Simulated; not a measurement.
# Optical response of a layer of Zn2SeS (model structure), part 2 of 2

Aim: how much light one layer of Zn2SeS (model structure) absorbs, and at which energies. The structure is a model built here, which may or may not match a known phase.

DFT, PBE, plane-wave PAW, default files, scalar-relativistic, independent-particle optical response without local fields.

So far: The starting structure; Relaxation.

### 3. Ground state and bands

First the ground state: is it a metal or has it a gap?

This step: DFT, PBE, plane-wave PAW, default files, scalar-relativistic, ground state.

Input file input.yaml:

```yaml
crystal:
  lattice:
    - [4.0456670151, 0.0, 0.0]
    - [0.0, 4.0456670151, 0.0]
    - [0.0, 0.0, 29.6132246298]
  atoms:
    - { symbol: Se, position: [0.0, 0.0, 0.2711989188] }
    - { symbol: Zn, position: [0.0, 0.5, 0.3221115148] }
    - { symbol: Zn, position: [0.5, 0.0, 0.3221115148] }
    - { symbol: S, position: [0.5, 0.5, 0.3671139347] }
  periodic: [true, true, false]
kpoints:
  mp_grid: { grid: [7, 7, 1] }
  band_path:
    path: [[0.5, 0.5, 0.0], [0.0, 0.0, 0.0], [0.0, 0.5, 0.0], [0.5, 0.5, 0.0]]
    npoints: 20
scf:
  occupations: { method: fermi_dirac, width: 0.05 }
  n_extra_bands: 8
hamiltonian:
  xc: pbe
  pseudopotentials: { kind: paw }
output:
  forces: true
  stress: true
  populations: true
  write_bands: true
  write_density: true
  write_potential: true
  elf: true
  volumetric_format: npy
```

On the command line:

```console
$ dft run input.yaml --threads 4 --pin off --max-ram 8192MiB --backend cpu --events-out ev --progress --plain --runs-dir out
```

Numbers of over 12 decimals in the logs are rounded to 6 here.

The program printed:

```text
[...]
Crystal: 4 atoms, lattice volume = 484.692 Å³
Basis set: ecut = 420 eV, 9507 PW (Γ), exchange–correlation on 60×60×400 points (8 copies of the dense FFT grid, shifted against one another)
Bands: 31, of which v1, the nominal top of the filled ones, is band 23 counted from 1 (22 counted from 0)
Symmetry: 8 space group operations
[...]
k-points: 10 of 49
[...]
SCF iter   1: F=—  HF=-13011.453475 eV  |F-HF|=—  |Δ(HF+E_count)|=         —  Δρ=1.15e-3  dr2=2.71e-2  ethr=1.77e-3  ⟨swp⟩=14.9  Hψ=2418  notcnv=0  defer=5
[...]
SCF iter   8: F=-13011.451493 eV  HF=-13011.451492 eV  |F-HF|=6.82e-8  |Δ(HF+E_count)|=   6.34e-7  Δρ=1.91e-6  dr2=1.38e-8  ethr=2.17e-10  ⟨swp⟩=27.1  Hψ=3650  notcnv=0
the search or the solves at the SCF's close seem to have found levels that the self-consistency loop had missed (the run counts 1). By its estimate they hold under 1e-12 electrons; where the run keeps them, the occupations were computed again with them
SCF 1 converged in 8 iterations: F = -13011.451493 eV  dr2 = 1.38e-8
[...]
NSCF: frozen V_eff on 61 k-points
WARN: The output density's exchange-correlation potential varies sharply where the density is thin. Do not read a vacuum level from v_tot or v_xc, or from such a field of the output density. On a cell that repeats whose density bears no net charge and no dipole along the vacuum's axis use v_es (v_loc + v_h of the components); under efield.dipole_correction with no amplitude use v_es + v_field, which holds any externa [...]
SCF converged after 8 iterations
Free energy (F): -13011.451493 eV
[...]
Internal energy: -13011.451493 eV  (E = F + TS)
E sigma→0 (E₀):  -13011.451493 eV
Fermi energy:    -5.011983 eV
[...]
--- Forces (eV/Å), atoms counted from 1 ---
  atom   1  Se    -0.00000000     0.00000000     0.01982452
  atom   2  Zn    -0.00000000     0.00000000    -0.00187384
  atom   3  Zn    -0.00000000     0.00000000    -0.00187384
  atom   4  S      0.00000000     0.00000000    -0.01607900
  max |Σ_I F_I| component: 2.16e-6 eV/Å
--- 2D stress c σ (N/m, compression-positive) ---
        0.011439       0.000000       0.000000
        0.000000       0.011439       0.000000
        0.000000       0.000000       0.000000
  P = ½ c Tr σ = 0.0114 N/m
--- Band table (eV; the first three rows and the last of 10) ---
  k-point 0: bands = [... 19 lower, -8.3632, -6.6462, -6.2604, -6.2604, -3.8398, -3.4567, -2.6857, -0.4245 (-0.4306°), ... 4 higher]
  k-point 1: bands = [... 19 lower, -8.2036, -6.7251, -6.6059, -6.2878, -3.4449, -3.0431, -2.0171, -0.5314 (-0.5321°), ... 4 higher]
  k-point 2: bands = [... 19 lower, -7.8032, -7.2455, -6.7201, -6.3955, -3.2351, -2.5530, -0.8088 (-0.8088°), 0.0063 (0.0062°), ... 4 higher]
  k-point 9: bands = [... 19 lower, -8.7633, -8.2246, -8.2050, -7.8385, -1.9498, -1.7206, -1.5189, -1.4231, ... 4 higher]
  ° read free of the cell's end (the report's vacuum.weakly_bound_levels)
--- Löwdin populations: 4 sites ---
  site symbol       q [e]
     0     Se     16.9160
     1     Zn     10.7933
     2     Zn     10.7933
     3      S      6.9824
  spilling = 0.011194 (of n_electrons = 46.000000)
```

Run time: 9.9 s. Hardware: 4 threads of Intel Xeon Platinum 8488C (Sapphire Rapids), shared host; peak memory 1.1 GiB; 38 s of CPU time.

Reading the cycles: dr2 is the Hartree energy of the density residual (eV), the measure of convergence; HF is the Harris–Foulkes estimate of the energy, which meets the free energy F at convergence.

This step gave:

* free energy: -13011.4515 eV
* Fermi energy: -5.012 eV
* gap by band count: 2.421 eV
* electrons: 46
* symmetry operations: 8
* gap on the k-mesh: 2.421 eV
* gap on the path: 2.421 eV
* least direct gap on the path: 2.421 eV

There is a gap, 2.42 eV on the path, so no carriers' term is needed. The cell is left with forces up to 0.02 eV/Å after its relaxation.

Electronic bands along the path, in eV, zero at the Fermi level; v1 is the highest filled band, c1 the lowest empty one:

```tsv
point	v4	v3	v2	v1	c1	c2	c3	c4
M	-3.37	-3.30	-3.30	-3.29	3.05	3.21	3.48	3.48
Γ	-3.35	-1.63	-1.25	-1.25	1.17	1.55	2.33	4.59
X	-2.27	-2.16	-2.14	-1.64	2.01	2.37	4.90	5.00
M	-3.37	-3.30	-3.30	-3.29	3.05	3.21	3.48	3.48
```

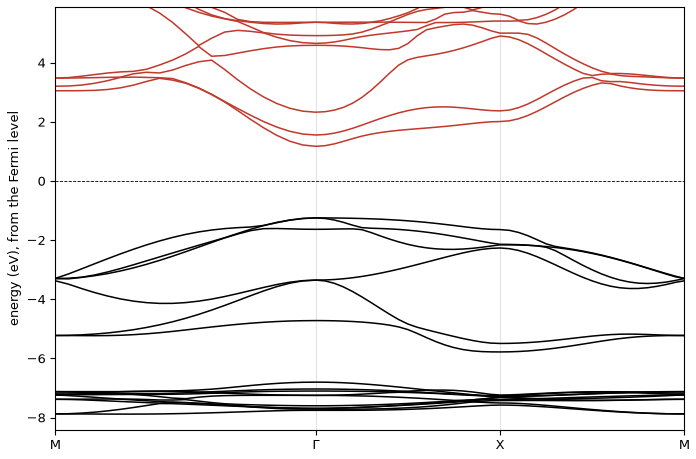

Electronic bands along the path; lines of filled and empty bands in two colours.

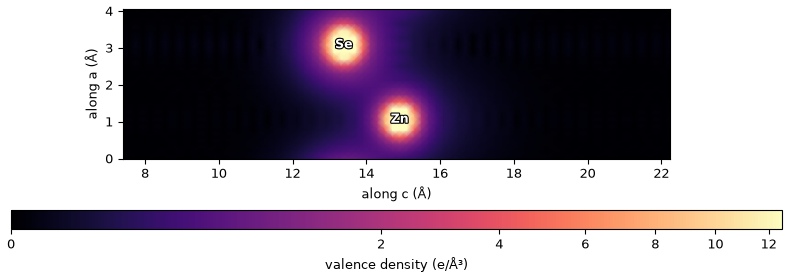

Valence density in the ca plane at fractional y = 0.000, with atoms of Se and Zn within 0.2 Å of it. It is the smooth field of the valence electrons, not physical close to the nuclei. The map starts off the cell's origin, so that atoms lie inside it. The colour scale is stretched toward low values. The far vacuum is left out of the map.

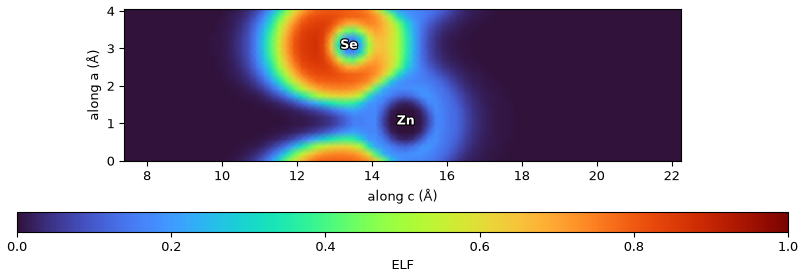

ELF in the ca plane at fractional y = 0.000, with atoms of Se and Zn within 0.2 Å of it. It is the smooth field of the valence electrons, not physical close to the nuclei. The map starts off the cell's origin, so that atoms lie inside it. The far vacuum is left out of the map.

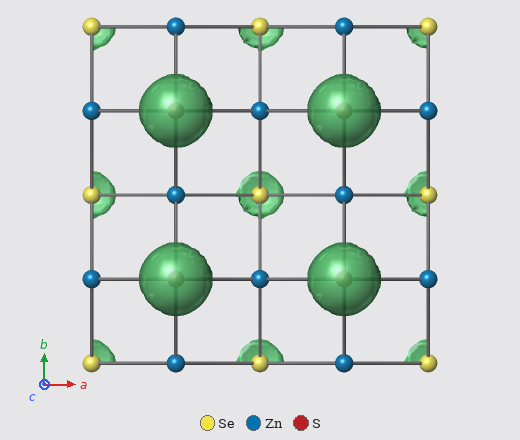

Surface of ELF = 0.85. 2×2×1 cells are drawn.

### 4. Spectrum

With the density converged, the vertical transitions are summed over the zone.

This step: DFT, PBE, plane-wave PAW, default files, scalar-relativistic, independent-particle optical response without local fields.

input.yaml, the sections that differ from step 3:

```yaml
kpoints:
  mp_grid: { grid: [7, 7, 1] }
scf:
  occupations: { method: fixed }
output:
  optics:
    e_range: [0, 20]
    de: 0.05
    sigma: 0.15
    nscf_kmesh: { grid: [12, 12, 1] }
    bands: { spectra_wanted_up_to: 20 }
# crystal, hamiltonian: as in step 3
```

The program printed:

```text
[...]
Crystal: 4 atoms, lattice volume = 484.692 Å³
Basis set: ecut = 420 eV, 9507 PW (Γ)
Bands: 28, of which v1, the nominal top of the filled ones, is band 23 counted from 1 (22 counted from 0)
Symmetry: 8 space group operations
[...]
k-points: 10 of 49
[...]
SCF iter   1: F=—  HF=-13011.454811 eV  |F-HF|=—  |Δ(HF+E_count)|=         —  Δρ=1.08e-3  dr2=2.20e-2  ethr=1.77e-3  ⟨swp⟩=6.7  Hψ=1519  notcnv=0  defer=28
[...]
SCF iter  11: F=-13011.451629 eV  HF=-13011.451629 eV  |F-HF|=8.00e-11  |Δ(HF+E_count)|=  6.37e-11  Δρ=1.75e-8  dr2=1.76e-12  ethr=1.00e-12  ⟨swp⟩=26.8  Hψ=1902  notcnv=0
[...]
SCF 1 converged in 11 iterations: F = -13011.451629 eV  dr2 = 1.76e-12
[...]
output.optics: what the bands over the 150 summed would add to eps1, eps2 and the energy-loss function is held between a lower and an upper bound (5 Lanczos steps). eps1, eps2 and their loss function (loss_summed_bands) are given on every row as the summed bands alone make them. Along an axis, on a row where the two bounds hold the loss function to about 1 % of the greater of itself and 0.5 % of |1/eps|, its cell (loss_completed) is given, with the completed eps1 and eps2 that it is formed of (a cell that is left empty reads nan in the table and null in the record). The two bounds hold it so along every axis on all 401 rows up to 20.000 eV. [rest of the remark cut]
SCF converged after 11 iterations
Free energy (F): -13011.451629 eV
[...]
Internal energy: -13011.451629 eV  (E = F + TS)
E sigma→0 (E₀):  -13011.451629 eV
Fermi energy:    -6.260320 eV
[...]
--- Band table (eV; the first three rows and the last of 10) ---
  k-point 0: bands = [... 19 lower, -8.3632, -6.6462, -6.2603, -6.2603, -3.8397, -3.4566, -2.6857, -0.4308, ... 1 higher]
  k-point 1: bands = [... 19 lower, -8.2035, -6.7251, -6.6059, -6.2878, -3.4448, -3.0430, -2.0170, -0.5319, ... 1 higher]
  k-point 2: bands = [... 19 lower, -7.8031, -7.2454, -6.7201, -6.3955, -3.2350, -2.5529, -0.8085 (-0.8085°), 0.0062, ... 1 higher]
  k-point 9: bands = [... 19 lower, -8.7633, -8.2245, -8.2049, -7.8384, -1.9498, -1.7206, -1.5189, -1.4230, ... 1 higher]
  ° read free of the cell's end (the report's vacuum.weakly_bound_levels)
```

It took 85 s on 4 threads; peak memory 2.4 GiB; 5.5 min of CPU time.

Numbers from this step:

- static polarisability along x: 2.571 Å
- onset (0.5 % absorbance, or the direct gap if higher): 2.713 eV
- strongest absorbance peak: 6.119 eV
- peak absorbance: 20.81 %
- least direct gap on the mesh: 2.421 eV
- bands summed: 150
- spectra valid up to: 27.40 eV
- program's estimate of the k-sum error in Im epsilon: 0.11 %
- electrons in the f-sum: 18.58

The absorbance of the free sheet, E ∥ x or y has structure finer than the step of the table below, so its rows give means over 2 eV, whole bins alone (the curve runs from 0 to 20 eV). Peaks (eV: height): 4.8: 14.7, 6.1: 20.8, 7.0: 18.8.

Absorbance of the free sheet, E ∥ x or y against photon energy; means over each step:

```tsv
photon energy (eV)	absorbance of the free sheet, E ∥ x or y (%)
2	0.233
4	7.78
6	13.9
8	10.3
10	4.27
12	3.26
14	2.28
16	2.31
18	1.94
```

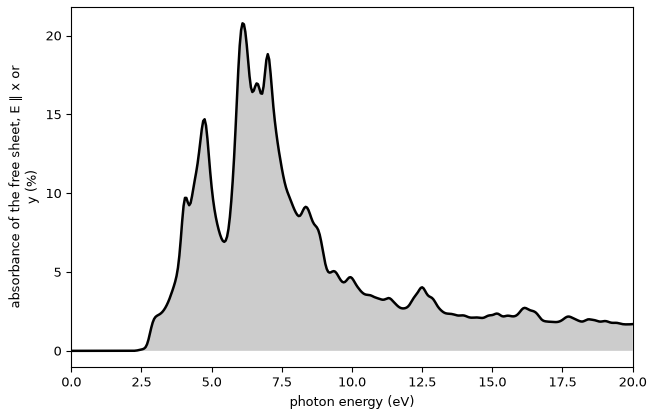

Absorbance of the free sheet, E ∥ x or y against photon energy.

The Im polarisability per area, E ∥ x or y has structure finer than the step of the table below, so its rows give means over 2 eV, whole bins alone (the curve runs from 0 to 20 eV). Peaks (eV: height): 4.7: 5.75, 6.1: 6.88.

The Im polarisability per area, E ∥ x or y by photon energy; means over each step:

```tsv
photon energy (eV)	Im polarisability per area, E ∥ x or y (Å)
2	0.131
4	3.21
6	4.27
8	2.37
10	0.711
12	0.442
14	0.263
16	0.232
18	0.173
```

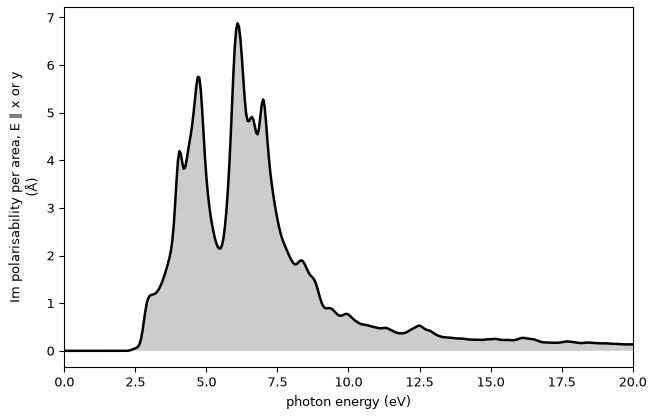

Im polarisability per area, E ∥ x or y, plotted against photon energy.

The Re polarisability per area, E ∥ x or y by photon energy:

```tsv
photon energy (eV)	Re polarisability per area, E ∥ x or y (Å)
0	2.57
2	3.10
4	4.81
6	2.91
8	-1.93
10	-1.24
12	-0.658
14	-0.554
16	-0.366
18	-0.342
20	-0.278
```

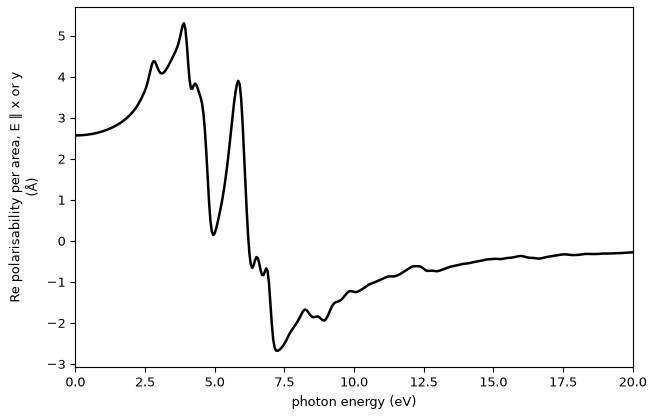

Re polarisability per area, E ∥ x or y, plotted against photon energy.

### 5. Static response with local fields

A static field by perturbation theory: the induced potential is included, and the Born charges come with it.

This step: DFT, PBE, plane-wave PAW, default files, scalar-relativistic, static field response by perturbation theory with local fields.

Edit input.yaml of step 4 so:

```diff
@@ -18,8 +18,2 @@
   pseudopotentials: { kind: paw }
-output:
-  optics:
-    e_range: [0, 20]
-    de: 0.05
-    sigma: 0.15
-    nscf_kmesh: { grid: [12, 12, 1] }
-    bands: { spectra_wanted_up_to: 20 }
+dielectric: {}
```

The program printed:

```text
[...]
Crystal: 4 atoms, lattice volume = 484.692 Å³
Basis set: ecut = 420 eV, 9507 PW (Γ), exchange–correlation on 60×60×400 points (8 copies of the dense FFT grid, shifted against one another)
Bands: 28, of which v1, the nominal top of the filled ones, is band 23 counted from 1 (22 counted from 0)
Symmetry: 8 space group operations
k-points: 16 of 49 (irreducible under 2 space group operations, time reversal used)
[...]
SCF iter   1: F=—  HF=-13011.454448 eV  |F-HF|=—  |Δ(HF+E_count)|=         —  Δρ=1.09e-3  dr2=2.21e-2  ethr=1.77e-3  ⟨swp⟩=6.8  Hψ=2426  notcnv=0  defer=46
[...]
SCF iter  11: F=-13011.451493 eV  HF=-13011.451493 eV  |F-HF|=9.09e-11  |Δ(HF+E_count)|=   1.43e-9  Δρ=1.48e-8  dr2=1.16e-12  ethr=1.00e-12  ⟨swp⟩=2.9  Hψ=985  notcnv=0
[...]
SCF 1 converged in 11 iterations: F = -13011.451493 eV  dr2 = 1.16e-12
[...]
DFPT response loops at Γ: preconditioner auto → none (the input reference at scf.mixing.eps_inf says where Resta's filter doesn't serve); β = 0.50; Broyden in place of MSR1
── the response to a field inside a basis, on 10×10×1 k-points: an SCF that follows is theirs, and a resumed run solves both again ──
Bands: 24, of which v1, the nominal top of the filled ones, is band 23 counted from 1 (22 counted from 0)
k-points: 15 of 100
[...]
Eigensolver: Dense (15 Hₖ)
SCF iter   1: F=—  HF=-13011.441494 eV  |F-HF|=—  |Δ(HF+E_count)|=         —  Δρ=7.71e-5  dr2=1.19e-5  ethr=1.00e-1
[...]
SCF iter   4: F=-13011.441500 eV  HF=-13011.441500 eV  |F-HF|=8.74e-9  |Δ(HF+E_count)|=   1.23e-6  Δρ=2.23e-6  dr2=4.07e-8  ethr=8.33e-9
SCF 1 converged in 4 iterations: F = -13011.441500 eV  dr2 = 4.07e-8
[...]
SCF converged after 11 iterations
Free energy (F): -13011.451493 eV
[...]
Internal energy: -13011.451493 eV  (E = F + TS)
E sigma→0 (E₀):  -13011.451493 eV
Fermi energy:    -6.260384 eV
[...]
--- Band table (eV; the first three rows and the last of 16) ---
  k-point 0: bands = [... 19 lower, -8.3632, -6.6463, -6.2604, -6.2604, -3.8398, -3.4567, -2.6858, -0.4265, ... 1 higher]
  k-point 1: bands = [... 19 lower, -8.2036, -6.7251, -6.6060, -6.2878, -3.4449, -3.0432, -2.0171, -0.5320, ... 1 higher]
  k-point 2: bands = [... 19 lower, -7.8032, -7.2455, -6.7202, -6.3956, -3.2351, -2.5531, -0.8089 (-0.8088°), 0.0062, ... 1 higher]
  k-point 15: bands = [... 19 lower, -8.7634, -8.2246, -8.2050, -7.8385, -1.9498, -1.7207, -1.5189, -1.4231, ... 1 higher]
  ° read free of the cell's end (the report's vacuum.weakly_bound_levels)
--- Dielectric response (ions clamped): 3 representative field directions + reference, inside a basis on a mesh of 100 k-points (Σ response iterations 18) ---
  ε∞ (high-frequency dielectric tensor):
        1.982059     0.000000     0.000000
        0.000000     1.982059     0.000000
        0.000000     0.000000     1.150790
  α∞ (the layer's polarisability for a field applied outside it; Å, Gaussian; ε∞ is over the cell's 29.613 Å):
        2.314267     0.000000     0.000000
        0.000000     2.314267     0.000000
        0.000000     0.000000     0.355345
  Born effective charges Z* (e; rows j = field, columns β = displacement):
    site 0:
        -2.18293    0.00000    0.00000
         0.00000   -2.18293    0.00000
         0.00000    0.00000   -0.16827
    site 1:
         2.28655    0.00000   -0.00000
         0.00000    2.26981    0.00000
         0.00000    0.00000    0.19043
    site 2:
         2.26981    0.00000   -0.00000
         0.00000    2.28655    0.00000
         0.00000    0.00000    0.19043
    site 3:
        -2.37343    0.00000   -0.00000
         0.00000   -2.37343    0.00000
        -0.00000    0.00000   -0.21259
  Z* charge neutrality: 5.084e-3 e pre-enforcement
  solved inside a basis spanned on kpoints, on 10×10×1 k-points, its susceptibility summed on 12×12×1: ε∞ is read to err by 5.2e-3, Z* by 1.9e-2 e (field_mesh: kpoints solves on kpoints); Z* is corrected for what the basis lacks
```

Wall time 38 s (4 threads); peak memory 1.7 GiB.

Numbers from this step:

```
static polarisability along x : 2.314 Å
```

Polarisability per area with local fields (Å):

```
2.31 0.00 0.00
0.00 2.31 0.00
0.00 0.00 0.36
```

Diagonal elements. Born, by row:

```tsv
atom	Z*xx (e)	Z*yy (e)	Z*zz (e)
Se1	-2.183	-2.183	-0.168
Zn2	2.287	2.27	0.19
Zn3	2.27	2.287	0.19
S4	-2.373	-2.373	-0.213
```

The principal values of the polarisability per area with local fields are 0.36, 2.31 and 2.31 Å.

### 6. Summary of results

```yaml
gap_on_the_path: 2.42 eV
least_direct_gap_on_the_path: 2.42 eV
static_polarisability_along_x: 2.57 Å
onset_0p5_absorbance_or_the_direct_gap_if_higher: 2.71 eV
strongest_absorbance_peak: 6.12 eV
peak_absorbance: 20.8 %
static_polarisability_along_x_static_response_with_local_fields: 2.31 Å
```

In words: At this level (PBE, independent particles) the Zn2SeS sheet has a static in-plane polarisability of 2.57 Å (2.31 Å with local fields) and absorbs 0.0 % of green light at normal incidence. The gap on the path is direct, 2.42 eV. In the base run the highest peak of the absorbance is 20.8 % of normally incident light, at 6.12 eV (E ∥ x, up to 20 eV). With local fields and the functional's kernel the static response is 2.31 against 2.57 for independent particles (-10 %). In the base spectrum excitons and phonon-assisted transitions are missing, and so are local fields; PBE gaps are as a rule too small, which pulls the onset down and the polarisability up. In the base run ε includes the program's bounded estimate of what the bands above those summed add. In the base run the cell is 29.6 Å high, and the in-plane polarisability is (ε − 1) times that height over 4π; a run in another cell uses its own height.

[Logs are printed without paths, hosts, clocks, repeated set-up lines and the standing remarks that a program may print on its own settings, such as how far it seeks lower states.]

[Hosts, paths, dates, database ids (printed as entryN), source tags and the programs' standing remarks are cut or masked in the printed files.]
